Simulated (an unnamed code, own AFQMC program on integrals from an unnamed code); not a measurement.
# TiO (triplet): quantum Monte Carlo beside coupled cluster as a fragment species, def2-TZVP, part 2 of 2

unnamed code, Gaussian basis, and an in-house AFQMC program on its integrals; all values are calculated; def2-TZVP, frozen cores. The steps go on from the part before.

**9. B2PLYP (unrestricted)**

Contents of in.yaml:

```yaml
crystal:
  periodic: [false, false, false]
  atoms:
    - {symbol: Ti, position_ang: [0.116796, -0.481188, 0.310494]}
    - {symbol: O, position_ang: [-1.050966, -0.450482, -0.765794]}
basis:
  gaussian: {orbitals: def2-TZVP}
magnetization: {spin_polarized: true, initial_magnetization: 2}
hamiltonian: {xc: {name: B2PLYP}}
correlation: {electrons: outside_noble_gas}
```

Run with:

```
> dft run in.yaml --threads 1 --pin off --events-out ev --progress --plain --max-ram 5632MiB --backend cpu
```

The program printed:

```text
Functional definition: B2PLYP
  name "B2PLYP"
  cite "Grimme, J. Chem. Phys. 124, 034108 (2006) doi:10.1063/1.2148954"
  cite "Becke, Phys. Rev. A 38, 3098 (1988) doi:10.1103/PhysRevA.38.3098"
  cite "Lee, Yang & Parr, Phys. Rev. B 37, 785 (1988) doi:10.1103/PhysRevB.37.785"
  parameter a = 0.53
  parameter c = 0.27
  exchange = (1 - a)*b88_x + a*exact_x
  correlation = (1 - c)*lyp_c + c*(mp2_os + mp2_ss)
608 factors; integrals over basis functions are off by at most 1.5e-3 eV
mean field evaluation 1: about -25142.0959 eV, gradient 4.8e1 eV
mean field evaluation 2: about -25142.1357 eV, gradient 4.8e1 eV
mean field evaluation 4: about -25150.2525 eV, gradient 1.4e1 eV
mean field evaluation 8: about -25150.9709 eV, gradient 6.0e-1 eV
mean field evaluation 16: about -25151.0001 eV, gradient 1.2e-2 eV
mean field evaluation 32: about -25074.8838 eV, gradient 7.7e1 eV
mean field -25151.00007617 eV, -924.2822048391 hartree, gradient 3.6e-6 eV, S^2 2.019501; 0 other end points of the search recorded, 0 dependent functions left out
10 core orbitals not correlated: weight in the atoms' cores, before any rotation towards them, 0.974 or more for the frozen orbitals, at most 0.022 for the correlated occupied ones
reference -25151.00019215 eV, -924.2822091013 hartree; 6, 4 occupied and 60, 62 virtual orbitals, 608 factors
second order -12.84081341 eV of doubles, -0.00000000 eV of singles
Total energy: -25154.46721177 eV, -924.4096197224 hartree
```

It took 3 s on 1 thread of AMD EPYC 7R13 (Zen 3), shared host; peak memory 1.7 GiB.

From the report: ⟨S²⟩ of the determinant 2.020 (pure triplet: 2.00).

**10. CCSD(T) on UHF**

Contents of in.yaml:

```yaml
crystal:
  periodic: [false, false, false]
  atoms:
    - {symbol: Ti, position_ang: [0.116796, -0.481188, 0.310494]}
    - {symbol: O, position_ang: [-1.050966, -0.450482, -0.765794]}
basis:
  gaussian: {orbitals: def2-TZVPP}
magnetization: {spin_polarized: true, initial_magnetization: 2}
correlation: {method: ccsd_t, electrons: outside_noble_gas}
```

Run with:

```
> dft run in.yaml --threads 1 --pin off --events-out ev --progress --plain --max-ram 16896MiB --backend cuda --devices 0, --max-vram 18GiB
```

The program printed:

```text
Functional definition: HF
  name "HF"
  cite "Fock, Z. Phys. 61, 126 (1930) doi:10.1007/BF01340294"
  parent pbe
  exchange = exact_x
  correlation = 0
647 factors; integrals over basis functions are off by at most 8.8e-4 eV
mean field evaluation 1: about -25115.7042 eV, gradient 4.4e1 eV
mean field evaluation 2: about -25115.7107 eV, gradient 4.4e1 eV
mean field evaluation 4: about -25124.0559 eV, gradient 5.1e0 eV
mean field evaluation 8: about -25124.4419 eV, gradient 6.0e-1 eV
mean field evaluation 16: about -25124.4633 eV, gradient 7.4e-6 eV
mean field evaluation 32: about -25124.4530 eV, gradient 4.1e-1 eV
mean field evaluation 64: about -25124.4633 eV, gradient 2.4e-3 eV
mean field evaluation 96: about -25122.4715 eV, gradient 4.9e-1 eV
mean field evaluation 128: about -25121.4567 eV, gradient 2.0e0 eV
mean field evaluation 160: about -25122.4605 eV, gradient 5.6e-1 eV
mean field evaluation 192: about -25115.9941 eV, gradient 3.7e1 eV
mean field evaluation 224: about -25121.5816 eV, gradient 1.2e0 eV
mean field evaluation 256: about -25121.5205 eV, gradient 3.4e0 eV
mean field evaluation 288: about -25122.1336 eV, gradient 3.4e0 eV
mean field evaluation 320: about -25122.1397 eV, gradient 3.4e0 eV
mean field evaluation 352: about -25117.5856 eV, gradient 8.9e0 eV
mean field evaluation 384: about -25117.0424 eV, gradient 1.1e1 eV
mean field evaluation 416: about -25121.6209 eV, gradient 5.1e0 eV
mean field evaluation 448: about -25122.6051 eV, gradient 2.1e-3 eV
mean field evaluation 480: about -25121.6125 eV, gradient 1.1e-2 eV
mean field evaluation 512: about -25121.6998 eV, gradient 3.2e-1 eV
mean field evaluation 544: about -25121.6574 eV, gradient 1.0e-4 eV
mean field -25124.46328575 eV, -923.3069957786 hartree, gradient 1.7e-6 eV, S^2 2.061469; 13 other end points of the search recorded, 0 dependent functions left out
determinant -25124.46328575 eV, -923.3069957786 hartree, with singles and doubles -25133.42493680 eV, -923.6363303801 hartree
determinant -25122.80628122 eV, -923.2461019851 hartree, with singles and doubles -25131.89212508 eV, -923.5800005883 hartree
determinant -25122.60511796 eV, -923.2387093717 hartree, with singles and doubles -25131.73279303 eV, -923.5741452434 hartree
determinant -25122.49022218 eV, -923.2344870295 hartree, with singles and doubles -25131.53023534 eV, -923.5667013857 hartree
determinant -25122.46230711 eV, -923.2334611696 hartree, with singles and doubles -25131.52010926 eV, -923.5663292590 hartree
determinant -25121.87820751 eV, -923.2119959054 hartree, with singles and doubles -25130.87472447 eV, -923.5426118055 hartree
determinant -25121.65740620 eV, -923.2038816068 hartree, with singles and doubles -25130.78867631 eV, -923.5394495939 hartree
determinant -25121.61249707 eV, -923.2022312267 hartree, with singles and doubles -25128.72342686 eV, -923.4635530765 hartree
determinant -25121.44344198 eV, -923.1960185668 hartree, with singles and doubles -25129.04577835 eV, -923.4753992754 hartree
determinant -25121.12585988 eV, -923.1843476399 hartree, with singles and doubles -25128.40636799 eV, -923.4519013781 hartree
determinant -25120.98833169 eV, -923.1792935720 hartree, with singles and doubles -25130.17179710 eV, -923.5167797013 hartree
10 core orbitals not correlated: weight in the atoms' cores, before any rotation towards them, 0.968 or more for the frozen orbitals, at most 0.027 for the correlated occupied ones
reference -25124.46328575 eV, -923.3069957786 hartree; 6, 4 occupied and 79, 81 virtual orbitals, 647 factors
second order -9.43241894 eV of doubles, -0.00000000 eV of singles
cycle   1  -8.90533344 eV  change   -7.8e-1 eV  update   2.9e-2
cycle   2  -8.96322511 eV  change   -5.8e-2 eV  update   1.1e-2
cycle   3  -8.95291695 eV  change    1.0e-2 eV  update   7.9e-3
cycle   4  -8.96246046 eV  change   -9.5e-3 eV  update   3.8e-3
cycle   5  -8.96345750 eV  change   -1.0e-3 eV  update   2.1e-3
cycle   6  -8.96580233 eV  change   -2.3e-3 eV  update   8.6e-4
cycle   7  -8.96563309 eV  change    1.7e-4 eV  update   3.8e-4
cycle   8  -8.96589360 eV  change   -2.6e-4 eV  update   1.6e-4
cycle   9  -8.96588227 eV  change    1.1e-5 eV  update   7.3e-5
cycle  10  -8.96584399 eV  change    3.8e-5 eV  update   3.4e-5
cycle  11  -8.96585869 eV  change   -1.5e-5 eV  update   1.9e-5
cycle  12  -8.96586983 eV  change   -1.1e-5 eV  update   1.2e-5
perturbative correction -0.72045081 eV, -0.0264760789 hartree
Total energy: -25134.14960640 eV, -923.6629614967 hartree
```

Wall time 11 s (1 × NVIDIA H100 80GB HBM3 with 1 thread of AMD EPYC 7R13 (Zen 3), shared host); peak host memory 1.7 GiB.

From the report: ⟨S²⟩ of the determinant 2.061 (pure triplet: 2.00); correlation -9.6863 eV; T1 0.045; largest double amplitude 0.04.

**11. CCSD(T) on UHF**

in.yaml, as its differences from that of step 10:

```diff
@@ -6,3 +6,3 @@
 basis:
-  gaussian: {orbitals: def2-TZVPP}
+  gaussian: {orbitals: "def2-QZVPP.json"}
 magnetization: {spin_polarized: true, initial_magnetization: 2}
```

Launched as before.

The program printed:

```text
Functional definition: HF
  name "HF"
  cite "Fock, Z. Phys. 61, 126 (1930) doi:10.1007/BF01340294"
  parent pbe
  exchange = exact_x
  correlation = 0
996 factors; integrals over basis functions are off by at most 9.0e-4 eV
mean field evaluation 1: about -25116.0983 eV, gradient 4.5e1 eV
mean field evaluation 2: about -25116.1001 eV, gradient 4.5e1 eV
mean field evaluation 4: about -25124.5665 eV, gradient 5.2e0 eV
mean field evaluation 8: about -25124.9553 eV, gradient 6.1e-1 eV
mean field evaluation 16: about -25124.9802 eV, gradient 2.6e-6 eV
mean field evaluation 32: about -25112.9342 eV, gradient 2.8e1 eV
mean field evaluation 64: about -25121.9827 eV, gradient 5.9e0 eV
mean field evaluation 96: about -25121.6877 eV, gradient 1.3e0 eV
mean field evaluation 128: about -25121.7157 eV, gradient 2.0e0 eV
mean field evaluation 160: about -25121.4889 eV, gradient 4.5e0 eV
mean field evaluation 192: about -25123.0233 eV, gradient 2.6e-2 eV
mean field evaluation 224: about -25112.3709 eV, gradient 2.5e-1 eV
mean field evaluation 256: about -25121.6074 eV, gradient 7.3e0 eV
mean field evaluation 288: about -25122.1290 eV, gradient 6.3e-3 eV
mean field evaluation 320: about -25121.8989 eV, gradient 3.9e-1 eV
mean field evaluation 352: about -25121.2880 eV, gradient 8.1e0 eV
mean field evaluation 384: about -25121.8357 eV, gradient 6.4e-4 eV
mean field evaluation 416: about -25121.7058 eV, gradient 1.9e-1 eV
mean field evaluation 448: about -25121.6715 eV, gradient 3.5e-3 eV
mean field evaluation 480: about -25121.6702 eV, gradient 5.3e-2 eV
mean field evaluation 512: about -25121.6738 eV, gradient 5.2e-4 eV
mean field evaluation 544: about -25121.8741 eV, gradient 1.0e-2 eV
mean field evaluation 576: about -25122.6200 eV, gradient 9.1e-1 eV
mean field evaluation 608: about -25123.0869 eV, gradient 2.5e0 eV
mean field evaluation 640: about -25122.1207 eV, gradient 3.7e-4 eV
mean field evaluation 672: about -25123.0379 eV, gradient 2.5e0 eV
mean field evaluation 704: about -25121.9702 eV, gradient 1.7e-6 eV
mean field -25124.98018282 eV, -923.3259913954 hartree, gradient 2.6e-6 eV, S^2 2.061775; 17 other end points of the search recorded, 0 dependent functions left out
determinant -25124.98018282 eV, -923.3259913954 hartree, with singles and doubles -25134.52587476 eV, -923.6767891039 hartree
determinant -25123.32043876 eV, -923.2649969262 hartree, with singles and doubles -25132.99153095 eV, -923.6204030088 hartree
determinant -25123.02344462 eV, -923.2540825927 hartree, with singles and doubles -25132.65909962 eV, -923.6081863828 hartree
determinant -25122.27284028 eV, -923.2264983921 hartree, with singles and doubles -25129.86744735 eV, -923.5055950543 hartree
determinant -25122.12899059 eV, -923.2212120137 hartree, with singles and doubles -25129.79130101 eV, -923.5027967278 hartree
determinant -25122.12074798 eV, -923.2209091032 hartree, with singles and doubles -25129.60105059 eV, -923.4958051539 hartree
determinant -25122.10305565 eV, -923.2202589220 hartree, with singles and doubles -25129.71556952 eV, -923.5000136467 hartree
determinant -25121.97017905 eV, -923.2153757972 hartree, with singles and doubles -25130.11076783 eV, -923.5145369169 hartree
determinant -25121.90685539 eV, -923.2130486956 hartree, with singles and doubles -25129.40646351 eV, -923.4886542107 hartree
determinant -25121.87410766 eV, -923.2118452385 hartree, with singles and doubles -25129.61728882 eV, -923.4964018976 hartree
determinant -25121.83566905 eV, -923.2104326459 hartree, with singles and doubles -25129.39020861 eV, -923.4880568539 hartree
determinant -25121.67378433 eV, -923.2044834921 hartree, with singles and doubles -25129.43290580 eV, -923.4896259466 hartree
determinant -25121.67148043 eV, -923.2043988253 hartree, with singles and doubles -25129.44410252 eV, -923.4900374187 hartree
determinant -25121.65054862 eV, -923.2036295953 hartree, with singles and doubles -25129.49473590 eV, -923.4918981611 hartree
determinant -25121.51200855 eV, -923.1985383417 hartree, with singles and doubles -25131.29980674 eV, -923.5582332908 hartree
10 core orbitals not correlated: weight in the atoms' cores, before any rotation towards them, 0.968 or more for the frozen orbitals, at most 0.027 for the correlated occupied ones
reference -25124.98018282 eV, -923.3259913954 hartree; 6, 4 occupied and 134, 136 virtual orbitals, 996 factors
second order -10.01603415 eV of doubles, -0.00000000 eV of singles
cycle   1  -9.40630518 eV  change   -6.8e-1 eV  update   2.7e-2
cycle   2  -9.46958180 eV  change   -6.3e-2 eV  update   1.1e-2
cycle   3  -9.45769766 eV  change    1.2e-2 eV  update   8.0e-3
cycle   4  -9.46440783 eV  change   -6.7e-3 eV  update   4.0e-3
cycle   5  -9.46690337 eV  change   -2.5e-3 eV  update   2.1e-3
cycle   6  -9.46977234 eV  change   -2.9e-3 eV  update   8.7e-4
cycle   7  -9.46924677 eV  change    5.3e-4 eV  update   3.9e-4
cycle   8  -9.46948921 eV  change   -2.4e-4 eV  update   1.6e-4
cycle   9  -9.46953096 eV  change   -4.2e-5 eV  update   7.2e-5
cycle  10  -9.46947974 eV  change    5.1e-5 eV  update   3.0e-5
cycle  11  -9.46948991 eV  change   -1.0e-5 eV  update   1.4e-5
cycle  12  -9.46949762 eV  change   -7.7e-6 eV  update   7.3e-6
perturbative correction -0.76535410 eV, -0.0281262443 hartree
Total energy: -25135.21503454 eV, -923.7021152588 hartree
```

It took 17 s on 1 × NVIDIA H100 80GB HBM3 with 1 thread of AMD EPYC 7R13 (Zen 3), shared host; peak host memory 1.7 GiB.

From the report: ⟨S²⟩ of the determinant 2.062 (pure triplet: 2.00); correlation -10.2349 eV; T1 0.044; largest double amplitude 0.05.

**12. Phaseless AFQMC, CISD trial on UHF**

It reads the integrals that the CCSD(T) run on this determinant wrote.

Run with:

```
> afqmc ham --method phaseless --trial cisd --walkers 3800 --populations 20 --least-time 60 --time-step 0.005 --steps-per-block 50 --equilibration-blocks 40 --max-blocks 4000 --target-error 0.00019 --factor-cut 1e-05 --start spin_pure --seed 8786 --release-times 0.24,0.6,1.2,2,3,4.2 --release-step 0.04 --release-every 3 --taylor-order 6
```

The program printed:

```text
orbitals 66  electrons 6 4  factors 513 of 608
reference energy -923.30140822 Eh
CCSD correlation -0.32466131 Eh in 17 cycles, weight of the determinant in the CISD state 0.8693
energy of the start -923.623342 Eh
 block  time / (1/Eh)  mean weight  energy / Eh
     1     0.250  1.0002  -923.627541
     2     0.500  1.0005  -923.635428
     3     0.750  0.9996  -923.639603
     4     1.000  0.9997  -923.643205
     5     1.250  1.0004  -923.643550
     6     1.500  1.0004  -923.646789
     7     1.750  0.9999  -923.648143
     8     2.000  1.0001  -923.649920
     9     2.250  1.0000  -923.650137
    10     2.500  0.9996  -923.649419
    13     3.250  1.0000  -923.653094
    19     4.750  1.0004  -923.652286
    25     6.250  0.9995  -923.651948
    31     7.750  0.9998  -923.652328
    37     9.250  1.0005  -923.654712
    43    10.750  0.9995  -923.652835
    49    12.250  0.9996  -923.656366
    55    13.750  0.9996  -923.648384
    61    15.250  1.0001  -923.652149
    67    16.750  1.0003  -923.654628
    73    18.250  1.0000  -923.648467
    79    19.750  1.0005  -923.649180
    85    21.250  1.0002  -923.651221
    91    22.750  0.9999  -923.651791
    97    24.250  0.9998  -923.651222
   103    25.750  1.0002  -923.650502
   109    27.250  0.9999  -923.647658
   115    28.750  1.0001  -923.651618
   121    30.250  0.9996  -923.650883
   127    31.750  1.0000  -923.651428
   133    33.250  1.0004  -923.650138
   139    34.750  0.9997  -923.647530
   145    36.250  0.9998  -923.649751
   151    37.750  0.9999  -923.651204
   157    39.250  0.9992  -923.653242
   163    40.750  1.0003  -923.652271
   169    42.250  0.9998  -923.647236
   175    43.750  1.0009  -923.650533
   181    45.250  1.0000  -923.651340
   187    46.750  1.0002  -923.649768
   193    48.250  0.9999  -923.648756
   199    49.750  1.0002  -923.652179
   205    51.250  1.0000  -923.654146
   211    52.750  1.0001  -923.653590
   217    54.250  1.0002  -923.651360
   223    55.750  1.0001  -923.652398
   229    57.250  0.9999  -923.652858
   235    58.750  1.0007  -923.652328
   241    60.250  1.0000  -923.649795
   247    61.750  1.0002  -923.650917
   253    63.250  1.0001  -923.657804
   259    64.750  0.9995  -923.648500
   265    66.250  0.9999  -923.652326
error from the spread of 20 populations
released: time / (1/Eh)  energy / Eh  error  mean overlap
  0.24  -923.651733  0.000278  0.9955
  0.60  -923.652004  0.000181  0.9916
  1.20  -923.652569  0.000264  0.9845
  2.00  -923.652219  0.000601  0.9756
  3.00  -923.653158  0.001153  0.9635
  4.20  -923.655079  0.001126  0.9447
energy -923.651660 +/- 0.000195 Eh
```

Energy -25133.8421 ± 0.0053 eV. Caveats: constraint bias not in the error.

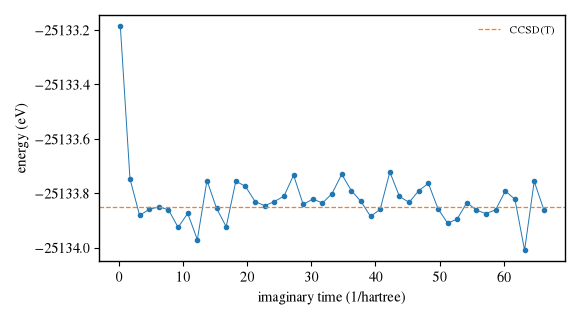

Block energies along the walk.

**13. AFQMC on the ladder**

On the UHF determinant, counted from CCSDT(Q) (a yardstick, not exact):

```
                                                level  energy (eV)  from CCSDT(Q) (kJ/mol)  statistical error (kJ/mol)
                                                   HF  -25124.3112                  +926.1                                     
                                                  MP2  -25133.6175                   +28.2                                     
                                                 CCSD  -25133.1457                   +73.7                                     
                                              CCSD(T)  -25133.8504                    +5.7                                     
                                             CCSDT(Q)  -25133.9099                     0.0                                     
Phaseless AFQMC, CISD trial, step 0.005, 3800 walkers  -25133.8421                    +6.5                         0.5
```

The functionals' totals stand on their own zeros and serve differences with other points: PBE -25154.572 eV; r2SCAN -25160.719 eV; PBE0 -25154.675 eV; B3LYP -25162.830 eV; wB97M-V -25160.029 eV; B2PLYP -25154.467 eV.

**14. Results**

The summary covers parts 1 to 2.

| quantity | value |
| --- | --- |
| CCSD(T) on UHF from CCSDT(Q) | +5.7 kJ/mol |
| Phaseless AFQMC, CISD trial on UHF from CCSDT(Q) | +6.5 ± 0.5 kJ/mol |

On UHF the phaseless walk with the CISD trial lies +6.5 kJ/mol from CCSDT(Q), 13 times its error bar. Error bars are statistical and leave out the constraint, the time step and what remains of the start.
